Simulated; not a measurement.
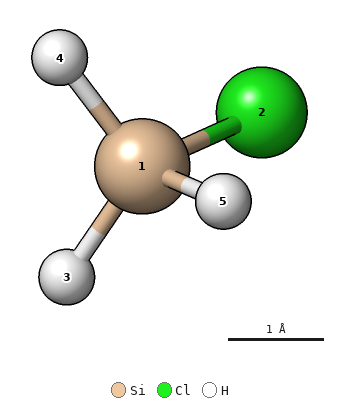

The structure as given in the input (ball-and-stick view, seen at a tilt; atoms are numbered from 1 in the order of the input). Bond lengths as drawn: Cl–Si 2.06 Å and H–Si 1.48 Å.

## Single-point calculation of SiH3Cl

The run: single-point calculation of SiH3Cl. Method and program: RKS PBE-D4/STO-3G.

The geometry is one partner of a complex, in the basis of both. The input adds 3 ghost centres (basis functions without nuclei or electrons, not drawn) at the places of a partner molecule, so the energy is that in the basis of the pair. The geometry comes from this level: PBE0-D4/def2-TZVP.

The input
```yaml
crystal:
  periodic: [false, false, false]
  atoms:
    - {symbol: Si, position_ang: [-0.051971, 0.115120, 1.391857]}
    - {symbol: Cl, position_ang: [-1.846361, -0.189539, 0.424771]}
    - {symbol: H, position_ang: [0.547971, 1.373154, 0.897825]}
    - {symbol: H, position_ang: [0.830334, -1.042539, 1.131304]}
    - {symbol: H, position_ang: [-0.347978, 0.220553, 2.840231]}
basis:
  gaussian:
    orbitals: STO-3G
    ghost_atoms:
      - {symbol: S, position_ang: [0.908262, -0.127064, -2.275159]}
      - {symbol: H, position_ang: [-0.076834, 0.783212, -2.303579]}
      - {symbol: H, position_ang: [0.036676, -1.132997, -2.107251]}
hamiltonian: {xc: pbe, dispersion: d4}
```

Machine: 4 threads of Arm Neoverse V1, 23 GiB of memory available, shared host.

Launched with:
```bash
dft run in.yaml --threads 4 --pin off --events-out ev --progress --plain --max-ram 9574MiB
```

Output
```
Functional definition: PBE
  name "PBE"
  cite "Perdew, Burke & Ernzerhof, Phys. Rev. Lett. 77, 3865 (1996) doi:10.1103/PhysRevLett.77.3865"
  parent pbe
  parameter kappa = 0.804
  parameter beta = 0.06672455060314922
  exchange = pbe_x(kappa = kappa, mu = beta*pi^2/3)
  correlation = pbe_c(beta = beta)
316 factors; integrals over basis functions are off by at most 2.3e-3 eV
mean field evaluation 1: about -20210.4003 eV, gradient 2.2e1 eV
mean field evaluation 2: about -20210.2100 eV, gradient 2.3e1 eV
mean field evaluation 4: about -20212.2402 eV, gradient 2.7e-1 eV
mean field evaluation 8: about -20212.2207 eV, gradient 6.0e-4 eV
mean field -20212.22073921 eV, -742.7854118307 hartree, gradient 1.6e-5 eV, S^2 0.000000; 0 other end points of the search recorded, 0 dependent functions left out
reference -20212.22075769 eV, -742.7854125097 hartree; 17, 17 occupied and 15, 15 virtual orbitals, 316 factors
Total energy: -20212.29568081 eV, -742.7881658838 hartree
```

Results in brief

```json
{"quantity": "outcome", "value": "converged"}
{"quantity": "total energy", "value": "−20212.2957 eV"}
{"quantity": "mean-field energy", "value": "−20212.2208 eV"}
{"quantity": "dispersion energy", "value": "−0.0749 eV"}
{"quantity": "SCF solution under orbital rotations", "value": "stable"}
{"quantity": "peak memory", "value": "0.52 GiB"}
```

Run time: the PBE-D4/STO-3G run behind this (5 atoms in its input) took 0.25 s of wall time on 4 threads of Arm Neoverse V1. The machine was shared, and the program was a development build.
